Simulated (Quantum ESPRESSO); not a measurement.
# Mn2N: spin-resolved density of states

Aim: the densities of states of Mn2N in the lowest state of several starts.

Main program and level: Quantum ESPRESSO 7.5; PBEsol; plane waves with GBRV 1.5 PBEsol potentials, no spin-orbit coupling.

## (1) Set-up

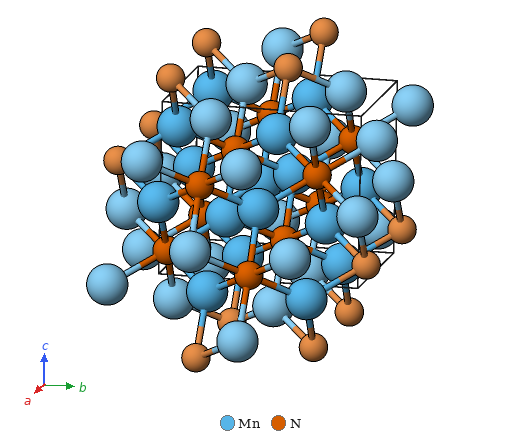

The cell as given, slightly off an axis (manganese blue, nitrogen orange). 2×1×1 cells are drawn. Some periodic images of atoms are drawn too.

The cell comes from Materials Project 2023-11-01, a database of computed structures, and need not be the stable phase.

## (2) The magnetic state

This state came out lowest in a comparison of starts that is told elsewhere.

The input, pw.in:

```
&CONTROL
  calculation = 'scf'
  prefix = 'pwscf'
  outdir = './tmp'
  pseudo_dir = './pseudo'
  disk_io = 'low'
/
&SYSTEM
  ibrav = 0
  celldm(1) = 8
  nat = 12
  ntyp = 2
  ecutwfc = 40
  ecutrho = 280
  nbnd = 109
  occupations = 'smearing'
  smearing = 'fd'
  degauss = 0.00367493
  nspin = 2
  starting_magnetization(1) = 0.3
  starting_magnetization(2) = 0
/
&ELECTRONS
  conv_thr = 2.4d-08
  electron_maxstep = 150
  mixing_beta = 0.3
/
ATOMIC_SPECIES
Mn     54.9380 mn_pbesol_v1.5.uspp.F.UPF
N      14.0070 n_pbesol_v1.2.uspp.F.UPF
CELL_PARAMETERS alat
   1.0371544611463    0.0000000000000    0.0000000000000
   0.0000000000000    1.3282226101311    0.0000000000000
   0.0000000000000    0.0000000000000    1.1509540518066
ATOMIC_POSITIONS crystal
Mn      0.7454643500    0.3765306000    0.0823664100
Mn      0.2454643500    0.1234694000    0.9176335900
Mn      0.7545356500    0.1234694000    0.5823664100
Mn      0.2545356500    0.3765306000    0.4176335900
Mn      0.7454643500    0.6234694000    0.5823664100
Mn      0.2454643500    0.8765306000    0.4176335900
Mn      0.7545356500    0.8765306000    0.0823664100
Mn      0.2545356500    0.6234694000    0.9176335900
N       0.0000000000    0.3721698000    0.7500000000
N       0.5000000000    0.1278302000    0.2500000000
N       0.0000000000    0.6278302000    0.2500000000
N       0.5000000000    0.8721698000    0.7500000000
K_POINTS automatic
4 4 4 0 0 0
```

Launch:

```console
$ OMP_NUM_THREADS=1 mpirun -n 4 pw.x -nk 4 -in pw.in > pw.out
```

Output:

```text
Program PWSCF v.7.5 starts

     Message from routine setup:
     using ibrav=0 with symmetry is DISCOURAGED, use correct ibrav instead

     K-points division:     npool     =       4
     Subspace diagonalization in iterative solution of the eigenvalue problem:

     bravais-lattice index     =            0
     lattice parameter (alat)  =       8.0000  a.u.
     unit-cell volume          =     811.7873 (a.u.)^3
     number of atoms/cell      =           12
     number of atomic types    =            2
     number of electrons       =       140.00
     number of Kohn-Sham states=          109
     kinetic-energy cutoff     =      40.0000  Ry
     charge density cutoff     =     280.0000  Ry
     scf convergence threshold =      2.4E-08
     mixing beta               =       0.3000
     number of iterations used =            8  plain     mixing
     Exchange-correlation= SLA  PW   PSX  PSC
                           (   1   4  10   8   0   0   0)

     celldm(1)=   8.000000  celldm(2)=   0.000000  celldm(3)=   0.000000
     celldm(4)=   0.000000  celldm(5)=   0.000000  celldm(6)=   0.000000

     crystal axes: (cart. coord. in units of alat)
               a(1) = (   1.037154   0.000000   0.000000 )
               a(2) = (   0.000000   1.328223   0.000000 )
               a(3) = (   0.000000   0.000000   1.150954 )

     reciprocal axes: (cart. coord. in units 2 pi/alat)
               b(1) = (  0.964177  0.000000  0.000000 )
               b(2) = (  0.000000  0.752886  0.000000 )
               b(3) = (  0.000000  0.000000  0.868844 )

     PseudoPot. # 1 for Mn read from file:
     mn_pbesol_v1.5.uspp.F.UPF
     Pseudo is Ultrasoft + core correction, Zval = 15.0

     PseudoPot. # 2 for N  read from file:
     n_pbesol_v1.2.uspp.F.UPF
     Pseudo is Ultrasoft + core correction, Zval =  5.0

     atomic species   valence    mass     pseudopotential
     Mn               15.00    54.93800     Mn( 1.00)
     N                 5.00    14.00700     N ( 1.00)

     Starting magnetic structure
     atomic species   magnetization
     Mn              0.300
     N               0.000

      8 Sym. Ops., with inversion, found ( 6 have fractional translation)

   Cartesian axes

     site n.     atom                  positions (alat units)
         1        Mn     tau(   1) = (   0.7731617   0.5001165   0.0948000  )
         2        Mn     tau(   2) = (   0.2545844   0.1639948   1.0561541  )
         3        Mn     tau(   3) = (   0.7825700   0.1639948   0.6702770  )
         4        Mn     tau(   4) = (   0.2639928   0.5001165   0.4806771  )
         5        Mn     tau(   5) = (   0.7731617   0.8281062   0.6702770  )
         6        Mn     tau(   6) = (   0.2545844   1.1642278   0.4806771  )
         7        Mn     tau(   7) = (   0.7825700   1.1642278   0.0948000  )
         8        Mn     tau(   8) = (   0.2639928   0.8281062   1.0561541  )
         9        N      tau(   9) = (   0.0000000   0.4943243   0.8632155  )
        10        N      tau(  10) = (   0.5185772   0.1697870   0.2877385  )
        11        N      tau(  11) = (   0.0000000   0.8338983   0.2877385  )
        12        N      tau(  12) = (   0.5185772   1.1584356   0.8632155  )

     number of k points=    27  Fermi-Dirac smearing, width (Ry)=  0.0037
                       cart. coord. in units 2pi/alat
        k(    1) = (   0.0000000   0.0000000   0.0000000), wk =   0.0156250
        k(    2) = (   0.0000000   0.0000000   0.2172111), wk =   0.0312500
        k(    3) = (   0.0000000   0.0000000  -0.4344222), wk =   0.0156250
        k(    4) = (   0.0000000   0.1882215   0.0000000), wk =   0.0312500
        k(    5) = (   0.0000000   0.1882215   0.2172111), wk =   0.0625000
        [... 22 further k-points ...]

     Dense  grid:    64209 G-vectors     FFT dimensions: (  48,  60,  50)

     Smooth grid:    27743 G-vectors     FFT dimensions: (  36,  48,  40)

     Check: negative core charge=   -0.000067
     Generating pointlists ...
     new r_m :   0.1896 (alat units)  1.5164 (a.u.) for type    1
     new r_m :   0.1896 (alat units)  1.5164 (a.u.) for type    2

     Initial potential from superposition of free atoms

     starting charge     135.9993, renormalised to     140.0000
     Starting wfcs are  120 randomized atomic wfcs

     Self-consistent Calculation

     iteration #  1     ecut=    40.00 Ry     beta= 0.30
     Davidson diagonalization with overlap
     ethr =  1.00E-02,  avg # of iterations =  4.2

     total energy              =   -1766.49810036 Ry
     estimated scf accuracy    <      11.82772686 Ry

     total magnetization       =    19.52 Bohr mag/cell
     absolute magnetization    =    20.26 Bohr mag/cell

     iteration #  2     ecut=    40.00 Ry     beta= 0.30
     Davidson diagonalization with overlap
     ethr =  8.45E-03,  avg # of iterations =  2.0

     total energy              =   -1768.88074864 Ry
     estimated scf accuracy    <       1.67525425 Ry

     total magnetization       =    20.24 Bohr mag/cell
     absolute magnetization    =    22.32 Bohr mag/cell

     [... further iterations left out ...]

     iteration # 12     ecut=    40.00 Ry     beta= 0.30
     Davidson diagonalization with overlap
     ethr =  1.60E-10,  avg # of iterations =  2.0

     total energy              =   -1769.32207040 Ry
     estimated scf accuracy    <       0.00000009 Ry

     total magnetization       =    16.72 Bohr mag/cell
     absolute magnetization    =    18.09 Bohr mag/cell

     iteration # 13     ecut=    40.00 Ry     beta= 0.30
     Davidson diagonalization with overlap
     ethr =  6.33E-11,  avg # of iterations =  2.0

     Magnetic moment per site  (integrated on atomic sphere of radius R)
     atom   1 (R=0.190)  charge= 12.0006  magn=  1.9288
     atom   2 (R=0.190)  charge= 12.0006  magn=  1.9288
     atom   3 (R=0.190)  charge= 12.0006  magn=  1.9288
     atom   4 (R=0.190)  charge= 12.0006  magn=  1.9288
     atom   5 (R=0.190)  charge= 12.0006  magn=  1.9288
     atom   6 (R=0.190)  charge= 12.0006  magn=  1.9288
     atom   7 (R=0.190)  charge= 12.0006  magn=  1.9288
     atom   8 (R=0.190)  charge= 12.0006  magn=  1.9288
     atom   9 (R=0.190)  charge=  4.2273  magn= -0.1212
     atom  10 (R=0.190)  charge=  4.2273  magn= -0.1212
     atom  11 (R=0.190)  charge=  4.2273  magn= -0.1212
     atom  12 (R=0.190)  charge=  4.2273  magn= -0.1212

     End of self-consistent calculation

     [... lines left out ...]
     the Fermi energy is    17.0376 ev

!    total energy              =   -1769.32207056 Ry
     estimated scf accuracy    <          3.7E-09 Ry
     smearing contrib. (-TS)   =      -0.00525385 Ry
     internal energy E=F+TS    =   -1769.31681671 Ry

     The total energy is F=E-TS. E is the sum of the following terms:
     one-electron contribution =    -729.12593035 Ry
     hartree contribution      =     444.06509726 Ry
     xc contribution           =    -231.99102600 Ry
     ewald contribution        =   -1252.26495761 Ry

     total magnetization       =    16.72 Bohr mag/cell
     absolute magnetization    =    18.08 Bohr mag/cell

     convergence has been achieved in  13 iterations

=------------------------------------------------------------------------------=
   JOB DONE.
=------------------------------------------------------------------------------=
```

Elapsed: 2.8 min, on 4 MPI ranks of Arm Neoverse V1, shared host; peak memory 0.82 GiB.

Spin moment in the atom's sphere by atom:

| atom | spin moment in the atom's sphere (μB) |
| --- | --- |
| Mn1 | 1.93 |
| Mn2 | 1.93 |
| Mn3 | 1.93 |
| Mn4 | 1.93 |
| Mn5 | 1.93 |
| Mn6 | 1.93 |
| Mn7 | 1.93 |
| Mn8 | 1.93 |
| N9 | -0.12 |
| N10 | -0.12 |
| N11 | -0.12 |
| N12 | -0.12 |

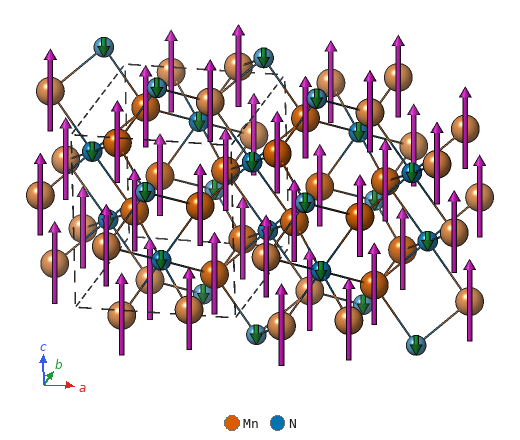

Spin moment in the atom's sphere as arrows, the longest 1.93 μB. Up and down stand for the sign. Arrows give size and sign along the axis of quantisation, drawn up and down the page. Each arrow also spans its atom, so small moments look longer than they are. The two directions have two colours. 2×1×1 cells are drawn. Some periodic images of atoms are drawn too.

Read from the output:

```yaml
smearing_term_ts: 0.07148 eV
magnetization: 16.72 μB
absolute_magnetization: 18.08 μB
final_state: ferromagnetic
```

## (3) Projected density of states

The input, projwfc.in:

```
&PROJWFC
  prefix = 'pwscf'
  outdir = './tmp'
  filpdos = 'pdos'
  ngauss = 0
  degauss = 0.01
  DeltaE = 0.05
  Emin = 8.04
  Emax = 22.04
/
```

Launch:

```console
$ OMP_NUM_THREADS=1 mpirun -n 4 projwfc.x -nk 4 -in projwfc.in > projwfc.out
```

Output:

```text
[banner, memory and clock lines left out]
Program PROJWFC v.7.5 starts

     [... lines left out ...]
     IMPORTANT: XC functional enforced from input :
     Exchange-correlation= PBESOL
                           (   1   4  10   8   0   0   0)
     Any further DFT definition will be discarded
     Please, verify this is what you really want

     G-vector sticks info

     Check: negative core charge=   -0.000067

     Gaussian broadening (read from input): ngauss,degauss=   0    0.010000

     Calling projwave ....

  Problem Sizes
  natomwfc =          120
  nbnd     =          109
  nkstot   =           54
  npwx     =         3488
  nkb      =          176

     Atomic states used for projection
     (read from pseudopotential files):

     state #   1: atom   1 (Mn ), wfc  1 (l=0 m= 1)
     state #   2: atom   1 (Mn ), wfc  2 (l=1 m= 1)
     state #   3: atom   1 (Mn ), wfc  2 (l=1 m= 2)
     state #   4: atom   1 (Mn ), wfc  2 (l=1 m= 3)
     state #   5: atom   1 (Mn ), wfc  3 (l=0 m= 1)
     state #   6: atom   1 (Mn ), wfc  4 (l=2 m= 1)
     state #   7: atom   1 (Mn ), wfc  4 (l=2 m= 2)
     state #   8: atom   1 (Mn ), wfc  4 (l=2 m= 3)
     state #   9: atom   1 (Mn ), wfc  4 (l=2 m= 4)
     state #  10: atom   1 (Mn ), wfc  4 (l=2 m= 5)
     state #  11: atom   1 (Mn ), wfc  5 (l=1 m= 1)
     state #  12: atom   1 (Mn ), wfc  5 (l=1 m= 2)
     state #  13: atom   1 (Mn ), wfc  5 (l=1 m= 3)
     state #  14: atom   2 (Mn ), wfc  1 (l=0 m= 1)
     state #  15: atom   2 (Mn ), wfc  2 (l=1 m= 1)
     state #  16: atom   2 (Mn ), wfc  2 (l=1 m= 2)
     state #  17: atom   2 (Mn ), wfc  2 (l=1 m= 3)
     state #  18: atom   2 (Mn ), wfc  3 (l=0 m= 1)
     state #  19: atom   2 (Mn ), wfc  4 (l=2 m= 1)
     state #  20: atom   2 (Mn ), wfc  4 (l=2 m= 2)
     state #  21: atom   2 (Mn ), wfc  4 (l=2 m= 3)
     state #  22: atom   2 (Mn ), wfc  4 (l=2 m= 4)
     state #  23: atom   2 (Mn ), wfc  4 (l=2 m= 5)
     state #  24: atom   2 (Mn ), wfc  5 (l=1 m= 1)
[...]
state #  89: atom   7 (Mn ), wfc  5 (l=1 m= 1)
     state #  90: atom   7 (Mn ), wfc  5 (l=1 m= 2)
     state #  91: atom   7 (Mn ), wfc  5 (l=1 m= 3)
     state #  92: atom   8 (Mn ), wfc  1 (l=0 m= 1)
     state #  93: atom   8 (Mn ), wfc  2 (l=1 m= 1)
     state #  94: atom   8 (Mn ), wfc  2 (l=1 m= 2)
     state #  95: atom   8 (Mn ), wfc  2 (l=1 m= 3)
     state #  96: atom   8 (Mn ), wfc  3 (l=0 m= 1)
     state #  97: atom   8 (Mn ), wfc  4 (l=2 m= 1)
     state #  98: atom   8 (Mn ), wfc  4 (l=2 m= 2)
     state #  99: atom   8 (Mn ), wfc  4 (l=2 m= 3)
     state # 100: atom   8 (Mn ), wfc  4 (l=2 m= 4)
     state # 101: atom   8 (Mn ), wfc  4 (l=2 m= 5)
     state # 102: atom   8 (Mn ), wfc  5 (l=1 m= 1)
     state # 103: atom   8 (Mn ), wfc  5 (l=1 m= 2)
     state # 104: atom   8 (Mn ), wfc  5 (l=1 m= 3)
     state # 105: atom   9 (N  ), wfc  1 (l=0 m= 1)
     state # 106: atom   9 (N  ), wfc  2 (l=1 m= 1)
     state # 107: atom   9 (N  ), wfc  2 (l=1 m= 2)
     state # 108: atom   9 (N  ), wfc  2 (l=1 m= 3)
     state # 109: atom  10 (N  ), wfc  1 (l=0 m= 1)
     state # 110: atom  10 (N  ), wfc  2 (l=1 m= 1)
     state # 111: atom  10 (N  ), wfc  2 (l=1 m= 2)
     state # 112: atom  10 (N  ), wfc  2 (l=1 m= 3)
     state # 113: atom  11 (N  ), wfc  1 (l=0 m= 1)
     state # 114: atom  11 (N  ), wfc  2 (l=1 m= 1)
     state # 115: atom  11 (N  ), wfc  2 (l=1 m= 2)
     state # 116: atom  11 (N  ), wfc  2 (l=1 m= 3)
     state # 117: atom  12 (N  ), wfc  1 (l=0 m= 1)
     state # 118: atom  12 (N  ), wfc  2 (l=1 m= 1)
     state # 119: atom  12 (N  ), wfc  2 (l=1 m= 2)
     state # 120: atom  12 (N  ), wfc  2 (l=1 m= 3)

 [... projections of the bands left out ...]

Lowdin Charges:

     Atom #   1: total charge =  14.9475, s =  2.2475, p =  7.0407, d =  5.6593,
                 spin up      =   8.5674, s =  1.1202,
                 spin up      =   8.5674, p =  3.4994, pz=  1.1647, px=  1.1695, py=  1.1652,
                 spin up      =   8.5674, d =  3.9478, dz2=  0.8240, dxz=  0.7391, dyz=  0.7886, dx2-y2=  0.8490, dxy=  0.7471,
                 spin down    =   6.3801, s =  1.1273,
                 spin down    =   6.3801, p =  3.5414, pz=  1.1775, px=  1.1839, py=  1.1800,
                 spin down    =   6.3801, d =  1.7114, dz2=  0.3275, dxz=  0.3414, dyz=  0.3416, dx2-y2=  0.3301, dxy=  0.3709,
                 polarization =   2.1873, s = -0.0071, p = -0.0420, d =  2.2364,
     Atom #   2: total charge =  14.9475, s =  2.2475, p =  7.0407, d =  5.6593,
                 spin up      =   8.5674, s =  1.1202,
                 spin up      =   8.5674, p =  3.4994, pz=  1.1647, px=  1.1695, py=  1.1652,
                 spin up      =   8.5674, d =  3.9478, dz2=  0.8240, dxz=  0.7391, dyz=  0.7886, dx2-y2=  0.8490, dxy=  0.7471,
                 spin down    =   6.3801, s =  1.1273,
                 spin down    =   6.3801, p =  3.5414, pz=  1.1775, px=  1.1839, py=  1.1800,
                 spin down    =   6.3801, d =  1.7114, dz2=  0.3275, dxz=  0.3414, dyz=  0.3416, dx2-y2=  0.3301, dxy=  0.3709,
                 polarization =   2.1873, s = -0.0071, p = -0.0420, d =  2.2364,
     Atom #   3: total charge =  14.9475, s =  2.2475, p =  7.0407, d =  5.6593,
                 spin up      =   8.5674, s =  1.1202,
                 spin up      =   8.5674, p =  3.4994, pz=  1.1647, px=  1.1695, py=  1.1652,
                 spin up      =   8.5674, d =  3.9478, dz2=  0.8240, dxz=  0.7391, dyz=  0.7886, dx2-y2=  0.8490, dxy=  0.7471,
                 spin down    =   6.3801, s =  1.1273,
                 spin down    =   6.3801, p =  3.5414, pz=  1.1775, px=  1.1839, py=  1.1800,
                 spin down    =   6.3801, d =  1.7114, dz2=  0.3275, dxz=  0.3414, dyz=  0.3416, dx2-y2=  0.3301, dxy=  0.3709,
                 polarization =   2.1873, s = -0.0071, p = -0.0420, d =  2.2364,
     Atom #   4: total charge =  14.9475, s =  2.2475, p =  7.0407, d =  5.6593,
                 spin up      =   8.5674, s =  1.1202,
                 spin up      =   8.5674, p =  3.4994, pz=  1.1647, px=  1.1695, py=  1.1652,
                 spin up      =   8.5674, d =  3.9478, dz2=  0.8240, dxz=  0.7391, dyz=  0.7886, dx2-y2=  0.8490, dxy=  0.7471,
                 spin down    =   6.3801, s =  1.1273,
                 spin down    =   6.3801, p =  3.5414, pz=  1.1775, px=  1.1839, py=  1.1800,
                 spin down    =   6.3801, d =  1.7114, dz2=  0.3275, dxz=  0.3414, dyz=  0.3416, dx2-y2=  0.3301, dxy=  0.3709,
                 polarization =   2.1873, s = -0.0071, p = -0.0420, d =  2.2364,
     Atom #   5: total charge =  14.9475, s =  2.2475, p =  7.0407, d =  5.6593,
                 spin up      =   8.5674, s =  1.1202,
                 spin up      =   8.5674, p =  3.4994, pz=  1.1647, px=  1.1695, py=  1.1652,
                 spin up      =   8.5674, d =  3.9478, dz2=  0.8240, dxz=  0.7391, dyz=  0.7886, dx2-y2=  0.8490, dxy=  0.7471,
                 spin down    =   6.3801, s =  1.1273,
                 spin down    =   6.3801, p =  3.5414, pz=  1.1775, px=  1.1839, py=  1.1800,
                 spin down    =   6.3801, d =  1.7114, dz2=  0.3275, dxz=  0.3414, dyz=  0.3416, dx2-y2=  0.3301, dxy=  0.3709,
                 polarization =   2.1873, s = -0.0071, p = -0.0420, d =  2.2364,
     Atom #   6: total charge =  14.9475, s =  2.2475, p =  7.0407, d =  5.6593,
                 spin up      =   8.5674, s =  1.1202,
                 spin up      =   8.5674, p =  3.4994, pz=  1.1647, px=  1.1695, py=  1.1652,
                 spin up      =   8.5674, d =  3.9478, dz2=  0.8240, dxz=  0.7391, dyz=  0.7886, dx2-y2=  0.8490, dxy=  0.7471,
                 spin down    =   6.3801, s =  1.1273,
                 spin down    =   6.3801, p =  3.5414, pz=  1.1775, px=  1.1839, py=  1.1800,
                 spin down    =   6.3801, d =  1.7114, dz2=  0.3275, dxz=  0.3414, dyz=  0.3416, dx2-y2=  0
```

The job ended after 5.9 s (4 MPI ranks; peak memory 0.41 GiB).

The density of states has structure finer than the step of the table below, so its rows give means over 1 eV, whole bins alone (the curve runs from -9.00 to 5.05 eV). Peaks (eV: height): up -6.1: 7.52, -3.3: 8.73, -2.5: 9.41, -0.7: 12.6; down -5.7: 7.94, -2.1: 7.18, 1.6: 10.8, 3.0: 8.21; Mn1 d up -3.3: 0.912, -2.5: 1.04, -0.7: 1.52, 1.2: 0.58; Mn1 d down -2.1: 0.671, -0.8: 0.67, 1.6: 1.3, 3.0: 0.781; N9 p up -7.8: 0.618, -6.1: 1.05, 1.4: 0.44.

Gaussian broadening of 0.136 eV on the SCF mesh. Density of states against energy, zero at the Fermi level; means over each step; values in states/eV/cell:

| energy (eV) | up | down | Mn1 d up | Mn1 d down | N9 p up | N9 p down |
| --- | --- | --- | --- | --- | --- | --- |
| -8 | 2.92 | 1.41 | 0.0882 | 0.0300 | 0.371 | 0.198 |
| -7 | 3.53 | 3.60 | 0.128 | 0.0835 | 0.459 | 0.517 |
| -6 | 5.19 | 5.52 | 0.218 | 0.163 | 0.723 | 0.881 |
| -5 | 0.447 | 1.47 | 0.0209 | 0.0424 | 0.0526 | 0.246 |
| -4 | 2.86 | 0.111 | 0.293 | 0.00677 | 0.0186 | 0.00142 |
| -3 | 7.36 | 1.08 | 0.780 | 0.0841 | 0.0391 | 0.0175 |
| -2 | 5.91 | 5.83 | 0.683 | 0.544 | 0.0313 | 0.0381 |
| -1 | 10.9 | 4.95 | 1.32 | 0.524 | 0.0561 | 0.0345 |
| 0 | 5.02 | 4.23 | 0.557 | 0.495 | 0.0737 | 0.0230 |
| 1 | 4.97 | 8.62 | 0.425 | 1.03 | 0.290 | 0.0497 |
| 2 | 2.88 | 7.63 | 0.217 | 0.890 | 0.212 | 0.0715 |
| 3 | 0.951 | 6.67 | 0.0408 | 0.632 | 0.0561 | 0.297 |
| 4 | 1.57 | 1.80 | 0.0506 | 0.131 | 0.0885 | 0.0948 |

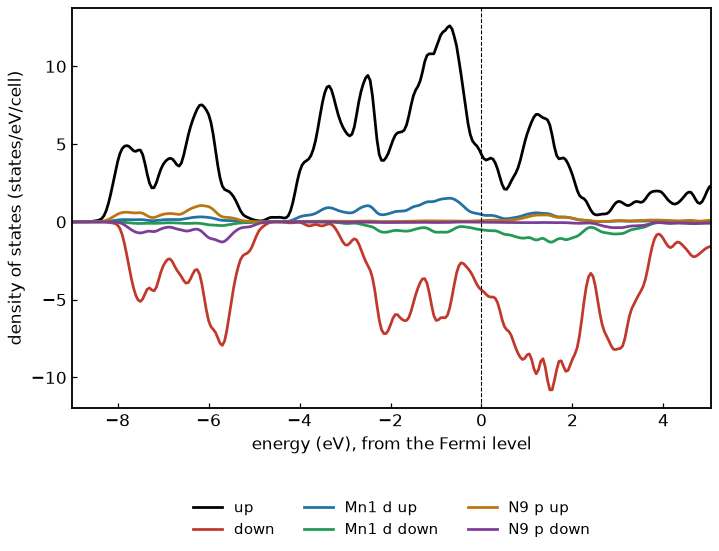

Density of states, plotted against energy. Down spins are drawn negative.

## (4) Outcome

| Quantity | Value |
| --- | --- |
| state | ferromagnetic |
| largest moment in a sphere | 1.93 μB |

In words: The most distinct maxima of the density of states (up) lie at -6.15, -3.35, -2.50, -0.70 and 1.20 eV, the highest at -0.698 eV. These are Kohn–Sham states without spin–orbit coupling, on the mesh of the self-consistent run. No Hubbard term acts here. In such compounds local and semilocal functionals without one often delocalise the d electrons, and can shrink or lose moments and miss the size, sign and order of the couplings.

[Logs and program files are shortened in this print: banners, set-up blocks, solver, clock and traceback lines can be left out without a mark of their own.]

[Logs are printed without paths, hosts, clocks, repeated set-up lines and the standing remarks that a program may print on its own settings, such as how far it seeks lower states.]

[Hosts, paths, dates, database ids (printed as entryN), source tags and the programs' standing remarks are cut or masked in the printed files.]

[Where a cell is said to come from a database of computed structures, the database is the Materials Project.]
